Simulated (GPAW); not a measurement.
LiMoO2 (R-3m), O K edge of atom 2, with 3 Li at 2.05 Å and 3 Mo at 2.12 Å (distorted octahedral, site symmetry 3m). Method: GPAW, LDA, excited-electron core hole (neutral cell), 28-atom cell with 6.8 Å between holes, 4×4×4 k points, dipole transitions, Gaussian full width 0.9 eV up to 4 eV, rising linearly to 3.5 eV at 25 eV.

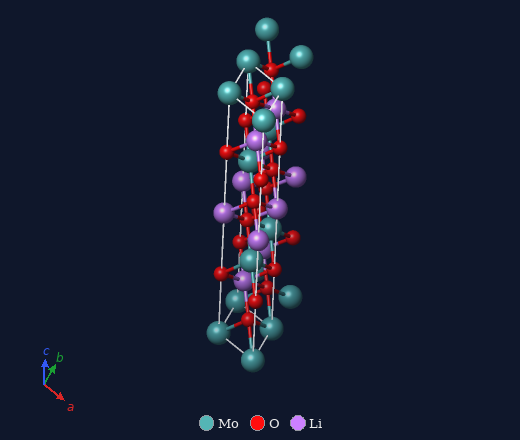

The structure (molybdenum teal, oxygen red, lithium purple). Bonds to atoms that aren't drawn are left out. 1×2×1 conventional cells are drawn. Some periodic images of atoms are drawn too.

```xyz
4
Lattice="1.3846 0.7994 5.3498 -1.3846 0.7994 5.3498 0.0000 -1.5988 5.3498" Properties=species:S:1:pos:R:3 pbc="T T T"
Mo    0.0000    0.0000    0.0000
O     0.0000    0.0000   12.0950
O     0.0000    0.0000    3.9545
Li    0.0000    0.0000    8.0248
```

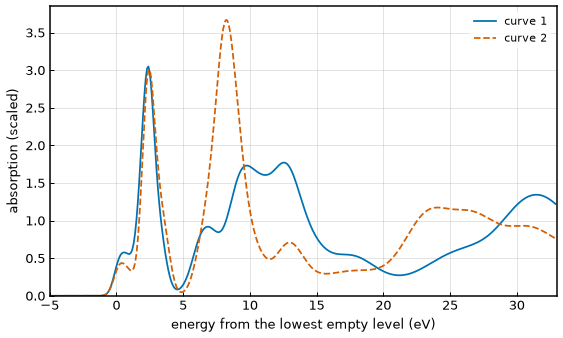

Energy from the lowest empty level; a common scale on which the isotropic spectrum has a mean of 1 over the first 20 eV.

**Question.** The curves are for the electric vector along different Cartesian axes of the cell as given, averaged over the symmetry-equivalent atoms. Which is which?

Curve 1: along x (⊥ c) (the other in-plane axis gives the same curve within 3 %), main maxima 2.4 eV (3.05), 9.8 eV (1.73) and 12.6 eV (1.77). Curve 2: along z (c), main maxima 0.4 eV (0.44), 2.5 eV (3.01), 8.2 eV (3.67) and 13.0 eV (0.71). A K edge sees empty p states; the first features are O p mixed into the empty d states of the Mo neighbours, and the broad ones above probably into the cations' higher empty bands. Each direction probes the empty orbitals that point along it. The primitive cell holds an odd number of electrons, so a spin-paired run has to come out metallic; that is right for a metal, but some such compounds are magnetic or distorted insulators. The mesh is coarse (0.27 Å⁻¹ between points), so small maxima may be mesh ripples.

What the underlying runs cost (GPAW, LDA, LiMoO2, cutoff 500 eV), all on 4 MPI ranks of Intel Xeon 6975P-C (Granite Rapids), shared host:

| run | atoms | k-mesh | spectrum's k-mesh | empty bands | core hole | wall time |
| --- | --- | --- | --- | --- | --- | --- |
| SCF | 4 | 10×10×10 | – | – | – | 37 s |
| core-level spectrum | 28 | 3×3×3 | 4×4×4 | 186 | XCH | 5.2 min |

[Banner, clock and machine lines of the logs are left out without a mark of their own.]

[Logs are printed without paths, hosts, clocks, repeated set-up lines and the standing remarks that a program may print on its own settings, such as how far it seeks lower states.]

[Hosts, paths, dates, database ids (printed as entryN), source tags and the programs' standing remarks are cut or masked in the printed files.]

[Lists of maxima count a maximum above −3 eV only where it reaches 4 % of the highest in the window and stands out from its surroundings by 2 % of it (1.5 % where it reaches 55 %); shoulders and weaker maxima are passed over, and of the rest the first, up to two pre-edge ones and the few strongest are named.]
